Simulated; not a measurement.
**Ni_Cs in Cs2S (Pnma), charge 0**

Wanted: the geometry of Ni_Cs at charge 0 in Cs2S (Pnma), and the states that it brings. We take a cell of 96 host atoms with 1 Cs taken out and 1 Ni put in.

Calculated with an electronic-structure code; plane-wave PAW DFT, LDA+U (3 eV); relaxation and single points of a defect supercell.

## Step 1: Starting point

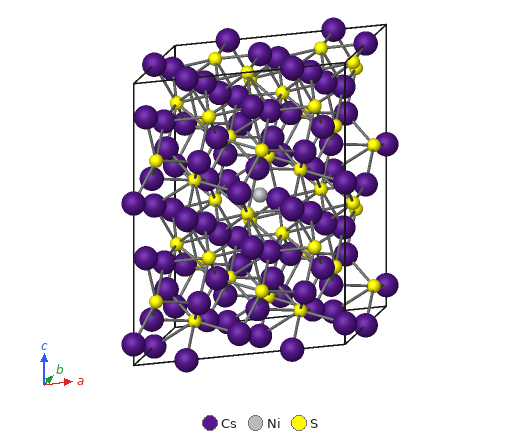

The cell as given, slightly off an axis (caesium purple, nickel light grey, sulfur yellow). Some periodic images of atoms are drawn too.

The cell holds 96 atoms: 63 Cs, 1 Ni and 32 S. Its edges and angles: a = 16.486 Å, b = 13.249 Å, c = 20.216 Å, α = 90.0°, β = 90.0°, γ = 51.5°. It derives from Cs2S (space group Pnma). Nearest the centre at fractional (0.452, 0.625, 0.338): Ni4 at 0.00 Å, S67 at 3.39 Å, S17 at 3.48 Å, S18 at 3.48 Å, S69 at 3.86 Å, S22 at 3.86 Å, Cs14 at 3.87 Å, Cs61 at 3.87 Å.

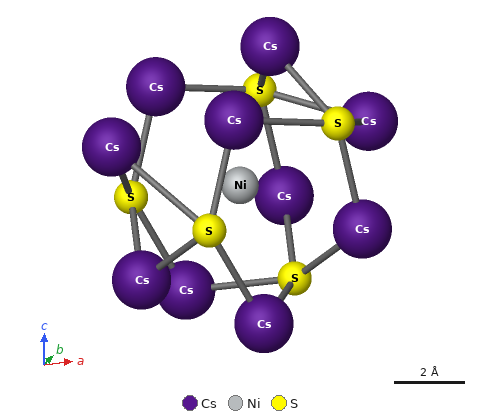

The atoms within 5 Å of the centre.

Known beforehand: the electronic dielectric constant, (4.33, 4.30, 4.49), and the static one, (10.42, 9.76, 9.45), computed on the host (DFPT, PBEsol, on the LDA cell), and a cell off the functional's own equilibrium shifts the ionic part.

The cell's shortest repeat is 13.2 Å.

Spin is on, and the cell's moment is fixed at 1 μB.

## Step 2: Relaxing the atoms, LDA+U (3 eV)

Random displacements of about 0.05 Å break the site symmetry at the start, so that the relaxation can reach a distorted minimum if there is one. Forces are taken at the zone centre alone. The electron count is odd, so at least one spin is unpaired; this run locks the moment at 1 μB.

Input file q0_M1.relax_smeared/input.yaml:

```yaml
crystal:
  lattice:
    - [16.48564193, 0.0, 0.0]
    - [8.24282096, 10.37257775, 0.0]
    - [0.0, 0.0, 20.21606517]
  atoms:
    - { symbol: Cs, position: [0.04777387, 0.375, 0.16241268] }
    - { symbol: Cs, position: [0.29777387, 0.875, 0.16241268] }
    - { symbol: Cs, position: [0.20222613, 0.125, 0.33758732] }
    - { symbol: Ni, position: [0.45222613, 0.625, 0.33758732], spin: 1.0 }
[... 2 atom lines left out ...]
    - { symbol: Cs, position: [0.20222613, 0.625, 0.41241268] }
    - { symbol: Cs, position: [0.45222613, 0.125, 0.41241268] }
    - { symbol: Cs, position: [0.23930772, 0.875, 0.46383945] }
    - { symbol: Cs, position: [0.48930772, 0.375, 0.46383945] }
[... 2 atom lines left out ...]
    - { symbol: Cs, position: [0.23930772, 0.375, 0.28616055] }
    - { symbol: Cs, position: [0.48930772, 0.875, 0.28616055] }
    - { symbol: Cs, position: [0.01069228, 0.125, 0.21383945] }
    - { symbol: Cs, position: [0.26069228, 0.625, 0.21383945] }
    - { symbol: S, position: [0.19144465, 0.875, 0.30619602] }
    - { symbol: S, position: [0.44144465, 0.375, 0.30619602] }
    - { symbol: S, position: [0.05855535, 0.625, 0.19380398] }
    - { symbol: S, position: [0.30855535, 0.125, 0.19380398] }
    - { symbol: S, position: [0.19144465, 0.375, 0.44380398] }
    - { symbol: S, position: [0.44144465, 0.875, 0.44380398] }
[... 1 atom line left out ...]
    - { symbol: S, position: [0.30855535, 0.625, 0.05619602] }
[... 1 atom line left out ...]
    - { symbol: Cs, position: [0.29777387, 0.875, 0.66241268] }
[... 9 atom lines left out ...]
    - { symbol: Cs, position: [0.26069228, 0.125, 0.53616055] }
[... 10 atom lines left out ...]
    - { symbol: S, position: [0.05855535, 0.125, 0.55619602] }
    - { symbol: S, position: [0.30855535, 0.625, 0.55619602] }
    - { symbol: Cs, position: [0.54777387, 0.375, 0.16241268] }
[... 1 atom line left out ...]
    - { symbol: Cs, position: [0.70222613, 0.125, 0.33758732] }
[... 1 atom line left out ...]
    - { symbol: Cs, position: [0.54777387, 0.875, 0.08758732] }
    - { symbol: Cs, position: [0.79777387, 0.375, 0.08758732] }
    - { symbol: Cs, position: [0.70222613, 0.625, 0.41241268] }
    - { symbol: Cs, position: [0.95222613, 0.125, 0.41241268] }
[... 2 atom lines left out ...]
    - { symbol: Cs, position: [0.51069228, 0.625, 0.03616055] }
[... 1 atom line left out ...]
    - { symbol: Cs, position: [0.73930772, 0.375, 0.28616055] }
    - { symbol: Cs, position: [0.98930772, 0.875, 0.28616055] }
    - { symbol: Cs, position: [0.51069228, 0.125, 0.21383945] }
    - { symbol: Cs, position: [0.76069228, 0.625, 0.21383945] }
    - { symbol: S, position: [0.69144465, 0.875, 0.30619602] }
    - { symbol: S, position: [0.94144465, 0.375, 0.30619602] }
    - { symbol: S, position: [0.55855535, 0.625, 0.19380398] }
    - { symbol: S, position: [0.80855535, 0.125, 0.19380398] }
    - { symbol: S, position: [0.69144465, 0.375, 0.44380398] }
    - { symbol: S, position: [0.94144465, 0.875, 0.44380398] }
[... 2 atom lines left out ...]
    - { symbol: Cs, position: [0.54777387, 0.375, 0.66241268] }
[... 3 atom lines left out ...]
    - { symbol: Cs, position: [0.54777387, 0.875, 0.58758732] }
    - { symbol: Cs, position: [0.79777387, 0.375, 0.58758732] }
[... 4 atom lines left out ...]
    - { symbol: Cs, position: [0.51069228, 0.625, 0.53616055] }
    - { symbol: Cs, position: [0.76069228, 0.125, 0.53616055] }
[... 10 atom lines left out ...]
    - { symbol: S, position: [0.55855535, 0.125, 0.55619602] }
    - { symbol: S, position: [0.80855535, 0.625, 0.55619602] }
  host:
    repeats: [2, 1, 2]
    atoms:
      - { symbol: Cs, position: [0.09554775, 0.375, 0.32482536] }
      - { symbol: Cs, position: [0.59554775, 0.875, 0.32482536] }
      # ... 22 more atoms of the perfect host
basis:
  ecutwfc: 420
  xc_grid: 2
hamiltonian:
  xc: lda
  hubbard: { sites: [{ species: Ni, l: d, u_eff: 3.0 }] }
kpoints:
  mp_grid: { grid: [1, 1, 1] }
magnetization:
  spin_polarized: true
  initial_magnetization: 1
  spin_locking: { lock_magnetization: hard }
scf:
  occupations: { method: fermi_dirac, width: 0.01 }
  max_iter: 100
output:
  forces: true
  charged_corrections:
    epsilon: [4.33, 4.3, 4.49]
    static_epsilon: [10.42, 9.76, 9.45]
    defect_position: [0.452226, 0.625, 0.337587]
relax:
  f_tol: 0.01
  max_steps: 80
  random_displacement: { amplitude: 0.05, seed: 7 }
checkpoint:
  write: "../q0_M1.relax_smeared.run"
  compress: false
  write_wavefunctions: true
  write_every: 100000
```

Command:

```
> dft run input.yaml --threads 4 --pin off --max-ram 15073MiB --backend cpu --events-out ev --progress --plain --runs-dir out
```

Numbers of over 12 decimals in the logs are rounded to 6 here.

Log:

```text
[... repeated set-up lines and file paths are left out, and long positions are rounded to six places ...]
Cs: projections on atomic orbitals take those of the free atom [Kr 4d10] 5s2 5p6 6s1, of charge +0.00 (hamiltonian.pseudopotentials.projection_atoms); the dataset's partial waves leave at most 8.5e-6 of an orbital's norm unspanned inside its sphere
Ni: projections on atomic orbitals take those of the free atom [Ne] 3s2 3p6 3d8 4s2, of charge +0.00 (hamiltonian.pseudopotentials.projection_atoms); the dataset's partial waves leave at most 1.6e-6 of an orbital's norm unspanned inside its sphere
S: projections on atomic orbitals take those of the free atom [Ne] 3s2 3p4, of charge +0.00 (hamiltonian.pseudopotentials.projection_atoms); the dataset's partial waves leave at most 1.6e-7 of an orbital's norm unspanned inside its sphere
Engine: dft, aarch64-unknown-linux-gnu
Pseudopotentials: kind: paw
Pseudopotential: Cs, paw, valence charge 9, recommended cutoff 420 eV (normal), Cs.paw
Pseudopotential: Ni, paw, valence charge 18, recommended cutoff 420 eV (normal), Ni.paw
Pseudopotential: S, paw, valence charge 6, recommended cutoff 420 eV (normal), S.paw
Functional definition: SPW92
  exchange = slater_x
  correlation = pw_c
Crystal: 96 atoms, lattice volume = 3456.919 Å³
Basis set: ecut = 420 eV, 67587 PW (Γ), exchange–correlation on 240×180×288 points (8 copies of the dense FFT grid, shifted against one another)
Bands: 485, of which v1, the nominal top of the filled ones, is band 389 counted from 1 (388 counted from 0)
Symmetry: 1 space group operations
k-points: 1
Non-local potential: Cs, projectors of the file, l = 0: 3, l = 1: 2, l = 2: 2, l = 3: 2
Non-local potential: Ni, projectors of the file, l = 0: 3, l = 1: 2, l = 2: 3, l = 3: 1
Non-local potential: S, projectors of the file, l = 0: 2, l = 1: 2, l = 2: 2
PAW form: soft (Blöchl's): semilocal exchange-correlation on the pseudo side does not see the compensation charge
PAW frozen core: Cs, regenerated for the run's functional, and the local potential with it (the file was generated under x = pbe(κ = 0.804, μ = 0.219515), c = pbe(β = 0.066725))
PAW frozen core: Ni, regenerated for the run's functional, and the local potential with it (the file was generated under x = pbe(κ = 0.804, μ = 0.219515), c = pbe(β = 0.066725))
PAW frozen core: S, regenerated for the run's functional, and the local potential with it (the file was generated under x = pbe(κ = 0.804, μ = 0.219515), c = pbe(β = 0.066725))
PAW one-centre angular grid: Cs, 194 points (default); XC on 64 Gauss nodes
PAW one-centre angular grid: Ni, 590 points (default); XC on 64 Gauss nodes
PAW one-centre angular grid: S, 110 points (default); XC on 64 Gauss nodes
Initial density: superposition of atomic densities (chi_scale 0.1, normalization cell, long waves kept (reshape's long-wave potential 0.47 eV rms))
Starting moments: Σ|m| = 1 μB on 1 of 96 sites
Initial wavefunctions: pseudopotential atomic-orbital guess
Functional: x = slater, c = lda
SCF iter   1: F=—  HF=-380533.146116 eV  |F-HF|=—  |Δ(HF+E_count)|=         —  Δρ=7.64e-2 (↑7.64e-2 ↓6.11e-2)  dr2=1.12e3  dr2_m=1.89e0  M=1.000 μB ∫|m|=1.036 μB  β_m=0.30  ethr=3.10e-3  ⟨swp⟩=11.0  Hψ=4968  notcnv=0  defer=58
preconditioner: auto → Kerker (q_TF=auto, 2.127 Å⁻¹)  [metal: Δε(μ)=0.011 eV  Ē_g=9.664 eV  σ=0.010 eV  W_gap=0.27  n_scr=562 (ndim 8)  ℏωp=16.0 eV  f_vac=0.000  D(μ)=127.82/eV (n_scr^D=1002)]
spin=Collinear: Kerker preconditioning applied to the charge; magnetization (m = ρ↑ − ρ↓) channel mixes plain (no charge-response kernel on spin).
SCF iter   2: F=—  HF=-380573.198428 eV  |F-HF|=—  |Δ(HF+E_count)|=    4.01e1  Δρ=5.35e-2 (↑4.29e-2 ↓5.35e-2)  dr2=2.04e2  dr2_m=9.71e-1  M=1.000 μB ∫|m|=1.030 μB  β_m=0.25  ethr=3.10e-3  ⟨swp⟩=4.0  Hψ=3572  notcnv=0  defer=126
SCF iter   3: F=—  HF=-380525.924409 eV  |F-HF|=—  |Δ(HF+E_count)|=    4.73e1  Δρ=3.57e-2 (↑2.68e-2 ↓3.57e-2)  dr2=9.66e1  dr2_m=6.91e-1  M=1.000 μB ∫|m|=1.024 μB  β_m=0.47  ethr=3.10e-3  ⟨swp⟩=4.0  Hψ=3148  notcnv=0  defer=104
SCF iter   4: F=—  HF=-380507.202324 eV  |F-HF|=—  |Δ(HF+E_count)|=    1.87e1  Δρ=1.00e-2 (↑8.64e-3 ↓1.00e-2)  dr2=1.52e1  dr2_m=5.82e-2  M=1.000 μB ∫|m|=1.060 μB  β_m=0.70  ethr=3.10e-3  ⟨swp⟩=4.0  Hψ=2318  notcnv=0  defer=141
SCF iter   5: F=—  HF=-380519.407801 eV  |F-HF|=—  |Δ(HF+E_count)|=    1.22e1  Δρ=7.42e-2 (↑7.42e-2 ↓6.86e-2)  dr2=9.71e2  dr2_m=3.34e-1  M=1.000 μB ∫|m|=1.072 μB  β_m=0.55  ethr=1.96e-3  ⟨swp⟩=4.5  Hψ=1964  notcnv=0  defer=164  recentre
SCF iter   6: F=—  HF=-380506.092180 eV  |F-HF|=—  |Δ(HF+E_count)|=    1.33e1  Δρ=1.31e-2 (↑2.02e-3 ↓1.31e-2)  dr2=5.83e0  dr2_m=1.57e0  M=1.000 μB ∫|m|=1.213 μB  β_m=0.78  ethr=1.96e-3  ⟨swp⟩=3.5  Hψ=1246  notcnv=0  defer=138
SCF iter   7: F=—  HF=-380506.431932 eV  |F-HF|=—  |Δ(HF+E_count)|=   3.40e-1  Δρ=5.22e-3 (↑2.00e-3 ↓5.22e-3)  dr2=2.27e0  dr2_m=3.50e-1  M=1.000 μB ∫|m|=1.178 μB  β_m=0.89  ethr=7.50e-4  ⟨swp⟩=3.0  Hψ=1901  notcnv=0  defer=138
SCF iter   8: F=—  HF=-380506.288396 eV  |F-HF|=—  |Δ(HF+E_count)|=   1.44e-1  Δρ=1.94e-3 (↑1.24e-3 ↓1.94e-3)  dr2=1.10e0  dr2_m=5.36e-2  M=1.000 μB ∫|m|=1.188 μB  β_m=0.82  ethr=2.93e-4  ⟨swp⟩=3.5  Hψ=1912  notcnv=0  defer=183
SCF iter   9: F=—  HF=-380506.354169 eV  |F-HF|=—  |Δ(HF+E_count)|=   6.58e-2  Δρ=4.14e-3 (↑4.14e-3 ↓2.40e-3)  dr2=1.94e0  dr2_m=1.10e-1  M=1.000 μB ∫|m|=1.255 μB  β_m=0.91  ethr=1.41e-4  ⟨swp⟩=4.0  Hψ=2309  notcnv=0  defer=183
SCF iter  10: F=—  HF=-380506.894322 eV  |F-HF|=—  |Δ(HF+E_count)|=   5.40e-1  Δρ=1.50e-2 (↑5.32e-3 ↓1.50e-2)  dr2=1.40e1  dr2_m=8.39e-1  M=1.000 μB ∫|m|=2.207 μB  β_m=0.96  ethr=1.41e-4  ⟨swp⟩=3.5  Hψ=1918  notcnv=0  defer=183  recentre
SCF iter  11: F=—  HF=-380507.228609 eV  |F-HF|=—  |Δ(HF+E_count)|=   3.34e-1  Δρ=1.76e-2 (↑5.82e-3 ↓1.76e-2)  dr2=1.86e1  dr2_m=1.21e0  M=1.000 μB ∫|m|=2.549 μB  β_m=0.95  ethr=1.41e-4  ⟨swp⟩=3.0  Hψ=1517  notcnv=0  defer=183
SCF iter  12: F=—  HF=-380507.285018 eV  |F-HF|=—  |Δ(HF+E_count)|=   5.64e-2  Δρ=1.63e-2 (↑5.85e-3 ↓1.63e-2)  dr2=1.81e1  dr2_m=9.52e-1  M=1.000 μB ∫|m|=2.575 μB  β_m=0.15  ethr=1.41e-4  ⟨swp⟩=3.5  Hψ=1577  notcnv=0  defer=183
SCF iter  13: F=—  HF=-380506.323889 eV  |F-HF|=—  |Δ(HF+E_count)|=   9.61e-1  Δρ=2.22e-3 (↑1.96e-3 ↓2.22e-3)  dr2=1.49e0  dr2_m=9.91e-2  M=1.000 μB ∫|m|=1.207 μB  β_m=0.22  ethr=1.41e-4  ⟨swp⟩=4.0  Hψ=1871  notcnv=0  defer=183
SCF iter  14: F=—  HF=-380506.340463 eV  |F-HF|=—  |Δ(HF+E_count)|=   1.66e-2  Δρ=9.84e-4 (↑7.75e-4 ↓9.84e-4)  dr2=1.21e0  dr2_m=4.17e-3  M=1.000 μB ∫|m|=1.163 μB  β_m=0.77  ethr=1.41e-4  ⟨swp⟩=4.0  Hψ=1612  notcnv=0  defer=183
[...]
relax step  12: F+E_penalty+E_count = -380509.43180643 eV  Δ(F+E_penalty+E_count) = -7.697e-2 eV  max|allowed force component| = 6.012e-2 eV/Å  Δτ_max = 0.2000 Å  (18 SCF iters, dr2 threshold 2.27e-6 eV, accepted)
relax step  13: F+E_penalty+E_count = -380509.42815980 eV  Δ(F+E_penalty+E_count) = +3.647e-3 eV  max|allowed force component| = 7.451e-2 eV/Å  Δτ_max = 0.0758 Å  (12 SCF iters, dr2 threshold 4.41e-7 eV, rejected (line search))
relax step  14: F+E_penalty+E_count = -380509.43985671 eV  Δ(F+E_penalty+E_count) = -8.050e-3 eV  max|allowed force component| = 6.082e-2 eV/Å  Δτ_max = 0.0361 Å  (17 SCF iters, accepted)
relax step  15: F+E_penalty+E_count = -380509.44069596 eV  Δ(F+E_penalty+E_count) = -8.392e-4 eV  max|allowed force component| = 5.393e-3 eV/Å  Δτ_max = 0.0181 Å  (12 SCF iters, dr2 threshold 7.19e-7 eV, accepted)
iter 1 solved again at ethr=3.32e-11 eV; its pass at ethr=3.10e-3 eV (dr2=2.58e-7 eV) is discarded
SCF iter   1: F=—  HF=-380509.440696 eV  |F-HF|=—  |Δ(HF+E_count)|=         —  Δρ=2.44e-6 (↑1.22e-6 ↓2.44e-6)  dr2=2.58e-7  dr2_m=2.78e-8  M=1.000 μB ∫|m|=1.181 μB  β_m=0.30  ethr=3.32e-11  ⟨swp⟩=1.0  Hψ=2692  notcnv=0  defer=182
iter 2 did not close the SCF: its close was put off for a magnetic moment that had not settled (scf_convergence_deferred on its scf_iter line)
SCF iter   2: F=-380509.440696 eV  HF=-380509.440696 eV  |F-HF|=2.50e-8  |Δ(HF+E_count)|=   3.26e-9  Δρ=1.87e-6 (↑6.64e-7 ↓1.87e-6)  dr2=7.36e-8  dr2_m=2.42e-8  M=1.000 μB ∫|m|=1.181 μB  β_m=0.31  ethr=1.29e-11  ⟨swp⟩=2.5  Hψ=3319  notcnv=0
iter 3 did not close the SCF: its close was put off for a magnetic moment that had not settled (scf_convergence_deferred on its scf_iter line)
SCF iter   3: F=-380509.440696 eV  HF=-380509.440696 eV  |F-HF|=2.58e-8  |Δ(HF+E_count)|=   1.14e-8  Δρ=1.65e-6 (↑2.58e-7 ↓1.65e-6)  dr2=2.54e-8  dr2_m=2.26e-8  M=1.000 μB ∫|m|=1.181 μB  β_m=0.65  ethr=9.48e-12  ⟨swp⟩=2.0  Hψ=3228  notcnv=0
iter 4 did not close the SCF: its close was put off for a magnetic moment that had not settled (scf_convergence_deferred on its scf_iter line)
SCF iter   4: F=-380509.440696 eV  HF=-380509.440696 eV  |F-HF|=1.69e-8  |Δ(HF+E_count)|=   7.72e-8  Δρ=1.48e-6 (↑2.05e-7 ↓1.48e-6)  dr2=2.45e-8  dr2_m=1.85e-8  M=1.000 μB ∫|m|=1.181 μB  β_m=0.83  ethr=3.27e-12  ⟨swp⟩=1.5  Hψ=2644  notcnv=0
iter 5 did not close the SCF: its close was put off for a magnetic moment that had not settled (scf_convergence_deferred on its scf_iter line)
SCF iter   5: F=-380509.440697 eV  HF=-380509.440697 eV  |F-HF|=1.57e-9  |Δ(HF+E_count)|=   2.92e-7  Δρ=8.60e-7 (↑2.23e-7 ↓8.60e-7)  dr2=1.27e-8  dr2_m=5.89e-9  M=1.000 μB ∫|m|=1.181 μB  β_m=0.91  ethr=3.15e-12  ⟨swp⟩=1.5  Hψ=3422  notcnv=0
SCF iter   6: F=-380509.440697 eV  HF=-380509.440697 eV  |F-HF|=7.10e-9  |Δ(HF+E_count)|=   3.00e-8  Δρ=7.57e-7 (↑9.57e-8 ↓7.57e-7)  dr2=4.82e-9  dr2_m=4.83e-9  M=1.000 μB ∫|m|=1.181 μB  ethr=1.64e-12  ⟨swp⟩=1.0  Hψ=3318  notcnv=0
SCF 16 converged in 6 iterations: F = -380509.440697 eV  dr2 = 4.82e-9
relax step  16: F+E_penalty+E_count = -380509.44069657 eV  Δ(F+E_penalty+E_count) = -6.110e-7 eV  max|allowed force component| = 5.491e-3 eV/Å  Δτ_max = 0.0000 Å  (6 SCF iters, accepted)
NSCF: frozen V_eff on 1 k-points
the band table was solved once a step of the walk had ended and its energy, with any forces and stress, was formed, with the checks that follow a solve (3099 applications of the Hamiltonian). They found nothing against the state; [...]
SCF converged after 6 iterations
Stability checked in part: among states of this total moment the steps that led to this state did not find it unstable. No probe was made; neither looks for a lower state of another moment (fixed_total_moment; see scf.lower_state_search)
Magnetization: 1.0000 μB (389.0000 up, 388.0000 down)
Absolute magnetization: 1.1761 μB (∫|ρ↑−ρ↓|, with the PAW one-centre terms)
Spin contamination: 0.0046 ħ² per cell (⟨S²⟩ above its minimum at these occupations)
Per-site moments (μB) at R_I (Å): [(-9.779095075126871e-6, 1.390395), (0.000296323, 1.303885), (7.328047056668728e-6, 1.397197), [... 93 left out ...]
Free energy (F): -380509.440697 eV
Harris-Foulkes:  -380509.440697 eV  (|F-HF|=7.10e-9)
Internal energy: -380509.440697 eV  (E = F + TS)
E sigma→0 (E₀):  -380509.440697 eV
Fermi energy:    6.559110 (↑ 6.800699, ↓ 6.559110) eV
--- Per-component energies (eV) ---
  E_band       = -2669.055982
  E_kinetic    = 12791.118726
  E_local      = -22910.984249  (includes V_loc(G=0)·N_el)
  E_nonlocal   = 3644.812428
  E_hartree    = 8495.637200
  E_xc         = -14131.934367
  E_vxc        = -10999.661877  (∫ρ·V_xc dr)
  E_hubbard    = 0.687682  (on-site DFT+U / exact-exchange correction)
  E_vhub       = -11.912735  (the Hubbard potential's part of the band-sum identity)
  E_paw        = -328655.842960  (= ΣΔE_a)
  E_vpaw       = -2173.700378  (= ΣTr[D̂ρ^β])
  E_aug_tail   = 0.000421  (compensation charges beyond the density's cutoff)
  E_ewald      = -39765.317063
  E_core_change = 22.381485  (= ΣΔE_core)
  E_smearing   = -0.000000  (= −TS)
  E_closure    = -0.000000  (closes the sum)
  Σ components = -380509.440697   (vs F -380509.440697, Δ=0.00e0)
--- Forces (eV/Å), atoms counted from 1 ---
  atom   1  Cs    -0.00084715     0.00102243     0.00001331
  atom   2  Cs     0.00191471    -0.00392600    -0.00130193
  [... 1 atom left out ...]
  atom   4  Ni    -0.00093887    -0.00005948    -0.00006936
  [... 4 atoms left out ...]
  atom   9  Cs     0.00063662    -0.00111556    -0.00221126
  atom  10  Cs     0.00145663     0.00055056    -0.00108063
  [... 3 atoms left out ...]
  atom  14  Cs    -0.00016301    -0.00115670    -0.00172285
  [... 2 atoms left out ...]
  atom  17  S      0.00182519    -0.00026700     0.00140776
  atom  18  S     -0.00027335     0.00098483     0.00115179
  [... 3 atoms left out ...]
  atom  22  S     -0.00061511     0.00019440     0.00313623
  [... 38 atoms left out ...]
  atom  61  Cs    -0.00021473    -0.00094481    -0.00064366
  [... 5 atoms left out ...]
  atom  67  S     -0.00448994     0.00549067     0.00274866
  [... 1 atom left out ...]
  atom  69  S      0.00004936    -0.00056230     0.00193401
  [... 27 atoms left out ...]
  max |Σ_I F_I| component: 5.25e-6 eV/Å
--- Band table (eV) ---
  k-point 0 ↑: bands = ["-95.4201", "-56.8995", "-56.6583", "-55.2118", [... 477 left out ...] "10.2885", "10.3209", "10.3795", "10.4273"]
  k-point 0 ↓: bands = ["-94.4475", "-55.7077", "-55.4937", "-54.7596", [... 477 left out ...] "10.2897", "10.3281", "10.3815", "10.4320"]
Occupation matrices written to <dir>
--- The result so far, ahead of a search for a lower minimum behind the relaxation; the run's own can be another ---
--- Relaxed structure (16 steps of the walk, 15 accepted, 0 SCFs on fresh bases) ---
  F+E_penalty+E_count = -380509.44069657 eV   max|allowed force component| = 5.491e-3 eV/Å
  atoms:
    - { symbol: Cs, position: [0.037204, 0.387066, 0.164205] }
    - { symbol: Cs, position: [0.285894, 0.895196, 0.141898] }
    [... 1 atom left out ...]
    - { symbol: Ni, position: [0.382286, 0.727380, 0.272014] }
    [... 4 atoms left out ...]
    - { symbol: Cs, position: [0.263203, 0.859666, 0.456973] }
    - { symbol: Cs, position: [0.505155, 0.384299, 0.454047] }
    [... 3 atoms left out ...]
    - { symbol: Cs, position: [0.472851, 0.885829, 0.298374] }
    [... 2 atoms left out ...]
    - { symbol: S, position: [0.221891, 0.857525, 0.297005] }
    - { symbol: S, position: [0.448383, 0.348165, 0.305478] }
    [... 3 atoms left out ...]
    - { symbol: S, position: [0.447343, 0.889027, 0.457948] }
    [... 38 atoms left out ...]
    - { symbol: Cs, position: [0.715399, 0.382875, 0.298522] }
    [... 5 atoms left out ...]
    - { symbol: S, position: [0.519249, 0.637927, 0.214633] }
    [... 1 atom left out ...]
    - { symbol: S, position: [0.716621, 0.361835, 0.457767] }
    [... 123 atoms left out ...]
```

Run time: 61 min. Hardware: 4 threads of Arm Neoverse V1, shared host; peak memory 8 GiB; 4 h of CPU time.

(Continued in part 2 of 2.)

[Logs are printed without paths, hosts, clocks, repeated set-up lines and the standing remarks that a program may print on its own settings, such as how far it seeks lower states.]

[Hosts, paths, dates, database ids (printed as entryN), source tags and the programs' standing remarks are cut or masked in the printed files.]

[A defect's name tells the site on which it was built; relaxed atoms can leave that site.]

[For some hosts the program warned that the k-mesh of the response run may be too coarse for force constants and the static dielectric constant; such warnings are not shown here.]
